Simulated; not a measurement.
# Phonons of Na

Na, cubic, space group Im3̄m (No. 229); a = 4.196 Å. Frequencies computed with PBE by density-functional perturbation theory on 4 × 4 × 4 wavevectors, at the computed lattice constants. The density of states is smoothed a little.

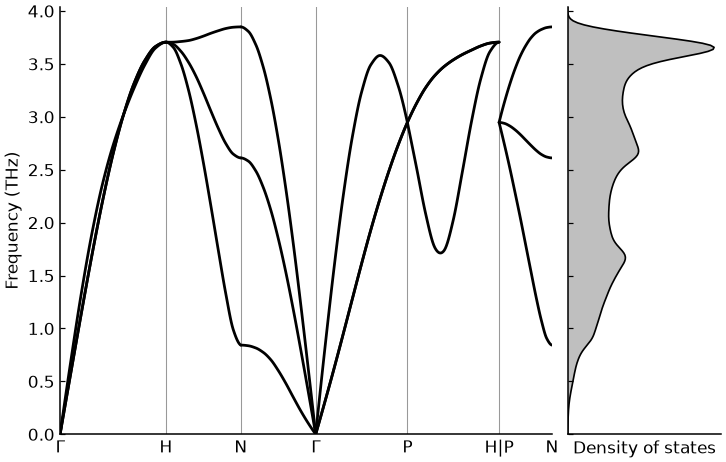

There is one atom in the primitive cell, so all three branches are acoustic. The density of states peaks near 3.66 THz; half of all modes lie below 2.70 THz. Along Γ–P, for example, the two lowest branches coincide: they are the transverse acoustic pair, which reaches 2.95 THz at P. At 300 K the thermal energy kT corresponds to 6.25 THz; the harmonic heat capacity then reaches 98 % of the classical 3R per mole of atoms. The zero-point energy comes to 16.0 meV per atom.

| point | frequencies (THz) |
| --- | --- |
| Γ | 0.00 (3×) |
| H | 3.71 (3×) |
| N | 0.84, 2.61, 3.85 |
| P | 2.95 (3×) |

Run time: 96 s on 4 threads of Arm Neoverse V1, shared host (DFPT phonons, PBE, Na, 1 atom, k-mesh 16×16×16, cutoff 420 eV, q-mesh 4×4×4).
